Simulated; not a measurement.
# Monolayer Bi2Te3, strain +1 %: surface electronic structure

How far below the vacuum do the levels of monolayer Bi2Te3, strain +1 % lie, and where along the normal do they sit? Spin–orbit coupling is left out of the bands unless a step names it.

Method: DFT, PBEsol, plane-wave PAW, scalar-relativistic; PAW set soft_1.

## Step 1: The structure

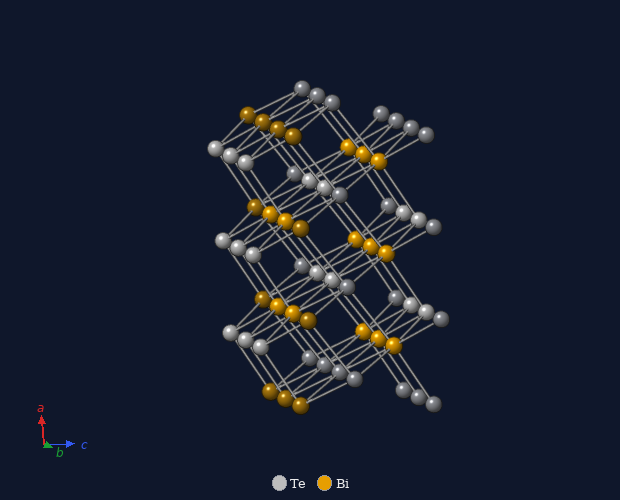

The cell as given, from the side, with the c axis across the page (tellurium light grey, bismuth orange). 2×2×1 cells are drawn. Some periodic images of atoms are drawn too.

The cell holds 5 atoms: 3 Te and 2 Bi. Its edges and angles: a = 4.430 Å, b = 4.430 Å, c = 22.553 Å, α = 90.0°, β = 90.0°, γ = 120.0°. It derives from Bi2Te3. How the cell was made: sheets cut from a layered crystal; 1 sheet; biaxial strain (%): 1. Regions: L1, 1 atom (1 Te); L2, 1 atom (1 Bi); L3, 1 atom (1 Te); rest, 2 atoms (1 Bi and 1 Te). Vacuum lies along c.

## Step 2: Relaxation

The cut or typed positions aren't at rest, and spectra shift with geometry, so the relaxation comes first. A dispersion term is on.

Input file input.yaml:

```yaml
crystal:
  lattice:
    - [4.42986, 0.0, 0.0]
    - [-2.21493, 3.8363712952, 0.0]
    - [0.0, 0.0, 22.5530903334]
  atoms:
    - { symbol: Te, position: [0.333333333, 0.666666667, 0.667451339] }
    - { symbol: Bi, position: [0.0, 0.0, 0.590148769] }
    - { symbol: Te, position: [0.666666667, 0.333333333, 0.5] }
    - { symbol: Bi, position: [0.333333333, 0.666666667, 0.409851231] }
    - { symbol: Te, position: [0.0, 0.0, 0.332548661] }
kpoints:
  mp_grid: { grid: [6, 6, 1] }
scf:
  occupations: { method: fermi_dirac, width: 0.02 }
  n_extra_bands: 8
hamiltonian:
  xc: pbesol
  pseudopotentials: { kind: paw, paw: { folder: soft_1 }, xc_functional: pbe }
  dispersion: d3bj
output:
  forces: true
  write_potential: true
  volumetric_format: []
relax:
  f_tol: 0.03
  max_steps: 45
```

Command:

```bash
dft run input.yaml --threads 4 --pin off --max-ram 11264MiB --backend cpu --events-out ev --progress --plain --runs-dir out
```

Numbers of over 12 decimals in the logs are rounded to 6 here.

The program printed:

```text
scf.n_extra_bands = 8 over 39 filled bands (N_el = 78.0): the run solves 47 bands
Engine: dft, aarch64-unknown-linux-gnu
Pseudopotentials: kind: paw
Pseudopotential: Te, paw, valence charge 16, recommended cutoff 420 eV (normal), soft_1/Te.paw
Pseudopotential: Bi, paw, valence charge 15, recommended cutoff 420 eV (normal), soft_1/Bi.paw
Functional definition: PBEsol
  exchange = pbesol_x
  correlation = pbesol_c
Crystal: 5 atoms, lattice volume = 383.280 Å³
Basis set: ecut = 420 eV, 7557 PW (Γ), exchange–correlation on 60×60×320 points (8 copies of the dense FFT grid, shifted against one another)
Bands: 47, of which v1, the nominal top of the filled ones, is band 39 counted from 1 (38 counted from 0)
Symmetry: 12 space group operations
Space group: P-3m1 (ITA 164), of the structure as read, at distance tolerance 7.3e-5 Å
k-points: 7 of 36
Non-local potential: Te, projectors of the file, l = 0: 2, l = 1: 2, l = 2: 2, l = 3: 1
Non-local potential: Bi, projectors of the file, l = 0: 2, l = 1: 2, l = 2: 2, l = 3: 1
PAW form: soft (Blöchl's): semilocal exchange-correlation on the pseudo side does not see the compensation charge
PAW frozen core: Te, regenerated for the run's functional, and the local potential with it (the file was generated under x = pbe(κ = 0.804, μ = 0.219515), c = pbe(β = 0.066725))
PAW frozen core: Bi, regenerated for the run's functional, and the local potential with it (the file was generated under x = pbe(κ = 0.804, μ = 0.219515), c = pbe(β = 0.066725))
PAW one-centre angular grid: Te, 590 points (default); XC on 64 Gauss nodes
PAW one-centre angular grid: Bi, 590 points (default); XC on 64 Gauss nodes
Initial density: superposition of atomic densities (neutral atoms: chi_scale 0, normalization atom)
Initial wavefunctions: pseudopotential atomic-orbital guess
Functional: x = pbesol(κ = 0.804, μ = 0.123457), c = pbesol(β = 0.046)
iter 1 solved again at ethr=2.09e-3 eV; its pass at ethr=3.10e-3 eV (dr2=1.63e0 eV) is discarded
SCF iter   1: F=—  HF=-45196.581453 eV  |F-HF|=—  |Δ(HF+E_count)|=         —  Δρ=1.28e-2  dr2=1.59e0  ethr=2.09e-3  ⟨swp⟩=1.1  Hψ=2050  notcnv=0
preconditioner: auto → Resta (q_TF=auto, 2.092 Å⁻¹)  ε∞=2.5  [insulator: Δε(μ)=1.204 eV  Ē_g=8.293 eV  σ=0.020 eV  W_gap=1.00  n_scr=68 (ndim 8)  ℏωp=10.0 eV  f_vac=0.516  D(μ)=0.00/eV (n_scr^D=0)  ε∞_Penn≈2.5  vacuum switching on, ρ_ref=5.0e-3 e/Å³]
SCF iter   2: F=—  HF=-45196.307343 eV  |F-HF|=—  |Δ(HF+E_count)|=   2.74e-1  Δρ=5.95e-3  dr2=7.59e-1  ethr=2.04e-3  ⟨swp⟩=4.1  Hψ=549  notcnv=0  defer=1
SCF iter   3: F=—  HF=-45196.268373 eV  |F-HF|=—  |Δ(HF+E_count)|=   3.90e-2  Δρ=4.41e-3  dr2=3.91e-1  ethr=9.74e-4  ⟨swp⟩=3.0  Hψ=474  notcnv=0  defer=10
SCF iter   4: F=—  HF=-45196.227785 eV  |F-HF|=—  |Δ(HF+E_count)|=   4.06e-2  Δρ=1.80e-3  dr2=1.35e-2  ethr=5.02e-4  ⟨swp⟩=2.9  Hψ=397  notcnv=0  defer=11
SCF iter   5: F=—  HF=-45196.228141 eV  |F-HF|=—  |Δ(HF+E_count)|=   3.56e-4  Δρ=3.57e-4  dr2=7.43e-4  ethr=1.73e-5  ⟨swp⟩=2.1  Hψ=436  notcnv=0  defer=11
SCF iter   6: F=—  HF=-45196.228301 eV  |F-HF|=—  |Δ(HF+E_count)|=   1.60e-4  Δρ=8.57e-5  dr2=3.13e-5  ethr=9.53e-7  ⟨swp⟩=2.1  Hψ=416  notcnv=0  defer=11
SCF iter   7: F=-45196.228325 eV  HF=-45196.228324 eV  |F-HF|=1.69e-6  |Δ(HF+E_count)|=   2.27e-5  Δρ=1.85e-5  dr2=2.42e-6  ethr=2.88e-8  ⟨swp⟩=11.9  Hψ=3016  notcnv=0
SCF 1 converged in 7 iterations: F = -45196.228325 eV  dr2 = 2.42e-6
  greatest PAW one-centre occupation: 0.998 electrons in one spin orbital (limit 2), on the Te atom at site 4 (counted from 0), in its partial waves of l = 2
relax step   1: F+E_penalty+E_count = -45196.22832539 eV  Δ(F+E_penalty+E_count) = +0.000e0 eV  max|allowed force component| = 4.652e-1 eV/Å  Δτ_max = 0.0000 Å  (7 SCF iters, dr2 threshold 2.25e-5 eV, accepted)
Initial density: handed on by an earlier stage of this run
Initial wavefunctions: those handed on with the density
iter 1 solved again at ethr=2.96e-5 eV; its pass at ethr=3.10e-3 eV (dr2=2.31e-2 eV) is discarded
SCF iter   1: F=—  HF=-45196.287118 eV  |F-HF|=—  |Δ(HF+E_count)|=         —  Δρ=2.99e-3  dr2=2.34e-2  ethr=2.96e-5  ⟨swp⟩=2.7  Hψ=1548  notcnv=0  defer=13
preconditioner: auto → Resta (q_TF=auto, 2.092 Å⁻¹)  ε∞=2.4  [insulator: Δε(μ)=0.716 eV  Ē_g=8.406 eV  σ=0.020 eV  W_gap=1.00  n_scr=68 (ndim 8)  ℏωp=10.0 eV  f_vac=0.538  D(μ)=0.00/eV (n_scr^D=0)  ε∞_Penn≈2.4  vacuum switching on, ρ_ref=5.1e-3 e/Å³]
SCF iter   2: F=—  HF=-45196.284264 eV  |F-HF|=—  |Δ(HF+E_count)|=   2.85e-3  Δρ=1.55e-3  dr2=6.23e-3  ethr=2.96e-5  ⟨swp⟩=2.1  Hψ=379  notcnv=0  defer=13
SCF iter   3: F=—  HF=-45196.285494 eV  |F-HF|=—  |Δ(HF+E_count)|=   1.23e-3  Δρ=6.84e-4  dr2=1.48e-2  ethr=7.98e-6  ⟨swp⟩=3.4  Hψ=618  notcnv=0  defer=13
SCF iter   4: F=—  HF=-45196.284018 eV  |F-HF|=—  |Δ(HF+E_count)|=   1.48e-3  Δρ=1.21e-4  dr2=2.85e-4  ethr=7.98e-6  ⟨swp⟩=2.7  Hψ=430  notcnv=0  defer=13
SCF iter   5: F=-45196.284011 eV  HF=-45196.284008 eV  |F-HF|=2.92e-6  |Δ(HF+E_count)|=   9.64e-6  Δρ=4.17e-5  dr2=9.03e-6  ethr=1.73e-8  ⟨swp⟩=11.0  Hψ=2871  notcnv=0
SCF 2 converged in 5 iterations: F = -45196.284011 eV  dr2 = 9.03e-6
  Residual-converged pass: ⟨swp⟩=1.0  Hψ=357  notcnv=0  max |occ|·‖R‖ = 7.0e-9 eV (tolerance 1.0e-8 eV)  dr2=9.03e-6  dr2_onsite=2.11e-7  max |Δocc| = 2.1e-17
relax step   2: F+E_penalty+E_count = -45196.28401110 eV  Δ(F+E_penalty+E_count) = -5.569e-2 eV  max|allowed force component| = 2.231e-1 eV/Å  Δτ_max = 0.1949 Å  (5 SCF iters, dr2 threshold 1.35e-5 eV, accepted)
SCF iter   1: F=—  HF=-45196.292978 eV  |F-HF|=—  |Δ(HF+E_count)|=         —  Δρ=6.67e-4  dr2=4.20e-3  ethr=1.20e-5  ⟨swp⟩=5.6  Hψ=941  notcnv=0  defer=13
preconditioner: auto → Resta (q_TF=auto, 2.092 Å⁻¹)  ε∞=2.4  [insulator: Δε(μ)=0.771 eV  Ē_g=8.352 eV  σ=0.020 eV  W_gap=1.00  n_scr=68 (ndim 8)  ℏωp=10.0 eV  f_vac=0.534  D(μ)=0.00/eV (n_scr^D=0)  ε∞_Penn≈2.4  vacuum switching on, ρ_ref=5.1e-3 e/Å³]
SCF iter   2: F=—  HF=-45196.292743 eV  |F-HF|=—  |Δ(HF+E_count)|=   2.35e-4  Δρ=4.06e-4  dr2=3.65e-3  ethr=5.38e-6  ⟨swp⟩=2.4  Hψ=463  notcnv=0  defer=13
SCF iter   3: F=—  HF=-45196.292376 eV  |F-HF|=—  |Δ(HF+E_count)|=   3.66e-4  Δρ=2.69e-4  dr2=3.51e-4  ethr=4.69e-6  ⟨swp⟩=2.0  Hψ=353  notcnv=0  defer=13
SCF iter   4: F=—  HF=-45196.292445 eV  |F-HF|=—  |Δ(HF+E_count)|=   6.80e-5  Δρ=6.28e-5  dr2=1.41e-5  ethr=4.50e-7  ⟨swp⟩=2.0  Hψ=390  notcnv=0  defer=13
SCF iter   5: F=-45196.292444 eV  HF=-45196.292444 eV  |F-HF|=1.62e-7  |Δ(HF+E_count)|=   6.47e-7  Δρ=1.21e-5  dr2=7.07e-7  ethr=3.99e-9  ⟨swp⟩=11.6  Hψ=2988  notcnv=0
SCF 3 converged in 5 iterations: F = -45196.292444 eV  dr2 = 7.07e-7
relax step   3: F+E_penalty+E_count = -45196.29244402 eV  Δ(F+E_penalty+E_count) = -8.433e-3 eV  max|allowed force component| = 8.207e-3 eV/Å  Δτ_max = 0.0421 Å  (5 SCF iters, dr2 threshold 3.11e-6 eV, accepted)
iter 1 solved again at ethr=9.06e-10 eV; its pass at ethr=3.10e-3 eV (dr2=7.07e-7 eV) is discarded
SCF iter   1: F=—  HF=-45196.292442 eV  |F-HF|=—  |Δ(HF+E_count)|=         —  Δρ=1.21e-5  dr2=7.07e-7  ethr=9.06e-10  ⟨swp⟩=1.0  Hψ=826  notcnv=0  defer=13
preconditioner: auto → Resta (q_TF=auto, 2.092 Å⁻¹)  ε∞=2.4  [insulator: Δε(μ)=0.772 eV  Ē_g=8.354 eV  σ=0.020 eV  W_gap=1.00  n_scr=68 (ndim 8)  ℏωp=10.0 eV  f_vac=0.534  D(μ)=0.00/eV (n_scr^D=0)  ε∞_Penn≈2.4  vacuum switching on, ρ_ref=5.1e-3 e/Å³]
SCF iter   2: F=—  HF=-45196.292444 eV  |F-HF|=—  |Δ(HF+E_count)|=   2.44e-6  Δρ=6.87e-6  dr2=3.25e-7  ethr=9.06e-10  ⟨swp⟩=1.4  Hψ=321  notcnv=0  defer=13
SCF iter   3: F=—  HF=-45196.292444 eV  |F-HF|=—  |Δ(HF+E_count)|=   1.22e-7  Δρ=4.19e-6  dr2=4.01e-7  ethr=4.17e-10  ⟨swp⟩=2.0  Hψ=365  notcnv=0  defer=13
SCF iter   4: F=-45196.292444 eV  HF=-45196.292444 eV  |F-HF|=5.54e-9  |Δ(HF+E_count)|=   4.49e-9  Δρ=7.81e-7  dr2=1.05e-8  ethr=1.28e-10  ⟨swp⟩=8.3  Hψ=2199  notcnv=0
SCF 4 converged in 4 iterations: F = -45196.292444 eV  dr2 = 1.05e-8
relax step   4: F+E_penalty+E_count = -45196.29244412 eV  Δ(F+E_penalty+E_count) = -9.953e-8 eV  max|allowed force component| = 8.233e-3 eV/Å  Δτ_max = 0.0000 Å  (4 SCF iters, accepted)
NSCF: frozen V_eff on 7 k-points
the band table was solved once a step of the walk had ended and its energy, with any forces and stress, was formed, with the checks that follow a solve (1714 applications of the Hamiltonian). They found nothing against the state; the energy, forces and stress were not computed again (output.eigenvalues in the input reference)
WARN: The output density's exchange-correlation potential varies sharply where the density is thin. Do not read a vacuum level from v_tot or v_xc, or from such a field of the output density. On a cell that repeats whose density bears no net charge and no dipole along the vacuum's axis use v_es (v_loc + v_h of the components); under efield.dipole_correction with no amplitude use v_es + v_field, which holds any externa [...]
SCF converged after 4 iterations
Free energy (F): -45196.292444 eV
Harris-Foulkes:  -45196.292444 eV  (|F-HF|=5.54e-9)
Internal energy: -45196.292444 eV  (E = F + TS)
E sigma→0 (E₀):  -45196.292444 eV
Fermi energy:    1.046005 eV
--- Per-component energies (eV) ---
  E_band       = -1608.661233
  E_kinetic    = 1022.055333
  E_local      = -50189.742846  (includes V_loc(G=0)·N_el)
  E_nonlocal   = 1026.773156
  E_hartree    = 24438.060551
  E_xc         = -666.036142
  E_vxc        = -567.935919  (∫ρ·V_xc dr)
  E_paw        = -34796.723963  (= ΣΔE_a)
  E_vpaw       = -1775.917047  (= ΣTr[D̂ρ^β])
  E_aug_tail   = 0.000654  (compensation charges beyond the density's cutoff)
  E_ewald      = 13969.665073
  E_disp       = -1.648283  (pairwise vdW)
  E_core_change = 1.304022  (= ΣΔE_core)
  E_smearing   = -0.000000  (= −TS)
  E_closure    = -0.000000  (closes the sum)
  Σ components = -45196.292444   (vs F -45196.292444, Δ=0.00e0)
--- Forces (eV/Å), atoms counted from 1 ---
  atom   1  Te     0.00000000     0.00000000    -0.00823318
  atom   2  Bi     0.00000000    -0.00000000    -0.00518717
  atom   3  Te     0.00000000     0.00000000    -0.00000000
  atom   4  Bi    -0.00000000     0.00000000     0.00518717
  atom   5  Te     0.00000000    -0.00000000     0.00823318
  max |Σ_I F_I| component: 9.25e-18 eV/Å
--- Band table (eV; the first three rows and the last of 7) ---
  k-point 0: bands = [... 35 lower, -0.0330, 0.1228, 0.2351, 0.2351, 1.4142, 2.1588, 2.1588, 2.8681, ... 4 higher]
  k-point 1: bands = [... 35 lower, -0.3998, 0.2277, 0.3375, 0.6420, 1.9906, 2.5464, 2.7157, 3.2589, ... 4 higher]
  k-point 2: bands = [... 35 lower, -0.8587, -0.1034, 0.2226, 0.2921, 2.2296, 2.9467, 3.2617, 3.9157, ... 4 higher]
  k-point 6: bands = [... 35 lower, -1.4889, -0.3235, 0.3904, 0.3904, 2.8863, 3.3829, 3.3829, 4.7908, ... 4 higher]
--- Relaxed structure (4 steps of the walk, 4 accepted, 0 SCFs on fresh bases) ---
  F+E_penalty+E_count = -45196.29244412 eV   max|allowed force component| = 8.233e-3 eV/Å
  atoms:
    - { symbol: Te, position: [0.333333, 0.666667, 0.660676] }
    - { symbol: Bi, position: [-4.255854926092638e-17, -1.7023419709540433e-17, 0.586677] }
    - { symbol: Te, position: [0.666667, 0.333333, 0.5] }
    - { symbol: Bi, position: [0.333333, 0.666667, 0.413323] }
    - { symbol: Te, position: [-4.255854926092638e-17, -1.702341970954043e-17, 0.339324] }
```

Run time: 6.1 s. Hardware: 4 threads of Arm Neoverse V2, shared host; peak memory 0.78 GiB; 23 s of CPU time.

Step by step:

```csv
step,energy less that of the first step (eV),largest force component (eV/Å)
1,0.0000,0.4652
2,-0.0557,0.2231
3,-0.0641,0.0082
4,-0.0641,0.0082
```

Forces are held to the 12 operations that the run works with; a distortion that breaks them can't arise in this run.

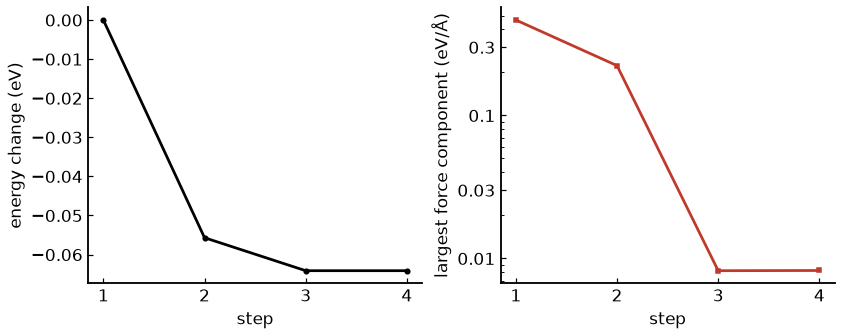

Energy and largest force along the relaxation.

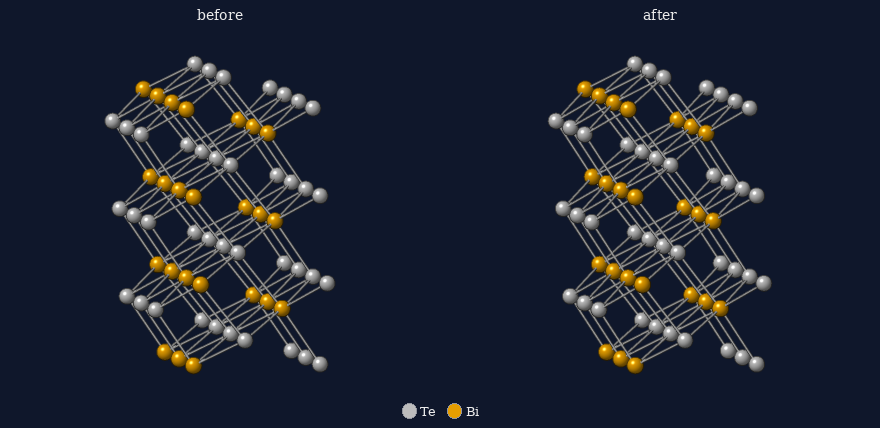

The structure before and after the relaxation, drawn at the same scale.

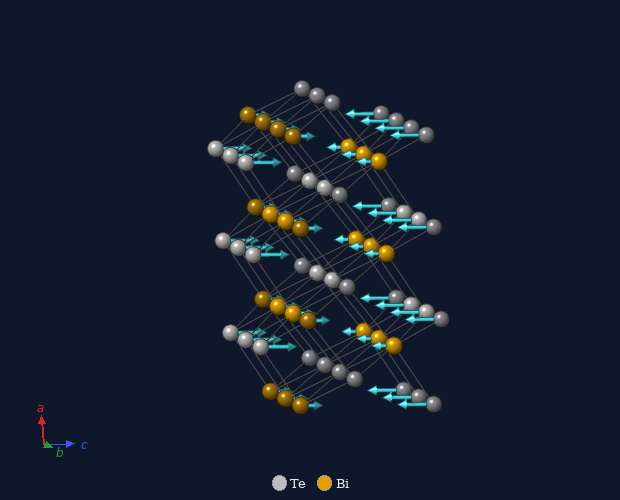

Displacements in the relaxation, exaggerated; the longest in the cell stands for 0.15 Å. 2×2×1 cells are drawn. Some periodic images of atoms are drawn too.

The atoms that moved most (Å):

```csv
atom,dx,dy,dz,length
Te1,0.000,0.000,-0.153,0.153
Te5,0.000,0.000,0.153,0.153
Bi4,0.000,0.000,0.078,0.078
Bi2,0.000,0.000,-0.078,0.078
```

Final coordinates:

```xyz
5
Lattice="4.4299 0.0000 0.0000 -2.2149 3.8364 0.0000 0.0000 0.0000 22.5531" Properties=species:S:1:pos:R:3
Te    0.0000    2.5576   14.9003
Bi    0.0000    0.0000   13.2314
Te    2.2149    1.2788   11.2765
Bi    0.0000    2.5576    9.3217
Te    0.0000    0.0000    7.6528
```

This step gave:

```yaml
free_energy: -45196.2924 eV
fermi_energy: 1.046 eV
symmetry_operations: 12
gap_on_the_k_mesh: 0.7722 eV
ionisation_potential_upper_face: 5.567 eV
upper_vacuum_level_less_the_lowest_empty_level_kohn_sham_affinity: 4.795 eV
ionisation_potential_lower_face: 5.567 eV
```

The relaxation ends 13 meV an atom lower, with a largest force component of 0.0082 eV/Å.

(Continued in part 2 of 2.)

[Logs are printed without paths, hosts, clocks, repeated set-up lines and the standing remarks that a program may print on its own settings, such as how far it seeks lower states.]

[Hosts, paths, dates, database ids (printed as entryN), source tags and the programs' standing remarks are cut or masked in the printed files.]

[Maps of the electrostatic potential energy from the program leave out the sawtooth potential of an applied field or a dipole correction, so their vacuum need not be flat; work functions include it.]
